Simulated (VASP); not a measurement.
# The band structure of K₂Te

K₂Te in the cubic space group Fm3̄m; a = 8.233 Å. The plot shows bands calculated in VASP with the PBE functional (a plane-wave cutoff of 350 eV and 6 × 6 × 6 k-points). Dots are the computed points. Zero is the top of the valence band.

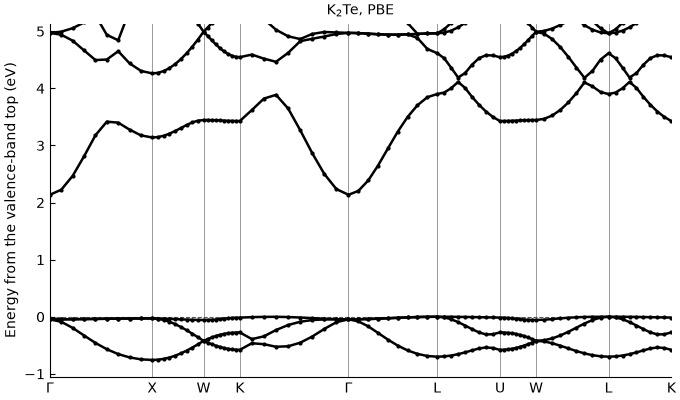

## Questions

1. Where on the path does the valence band peak?
2. Where does the lowest empty state lie?
3. Is the gap on this path direct, and how large is it?

## Answers

1. At L. Another maximum, between K and Γ (about 33 % of the way from K), lies only 1 meV lower.
2. At Γ.
3. Indirect, 2.14 eV; the smallest vertical gap is 2.18 eV.

Gaps from PBE tend to fall short of measured ones, often by a third or more. The run leaves out spin–orbit coupling, which for Te splits and shifts bands noticeably.

Cost of the run (VASP, SCF and bands, PBE, K2Te, 3 atoms, k-mesh 6×6×6, cutoff 350 eV): 21 s of wall time on 4 MPI ranks of Intel Xeon 6975P-C (Granite Rapids), shared host.
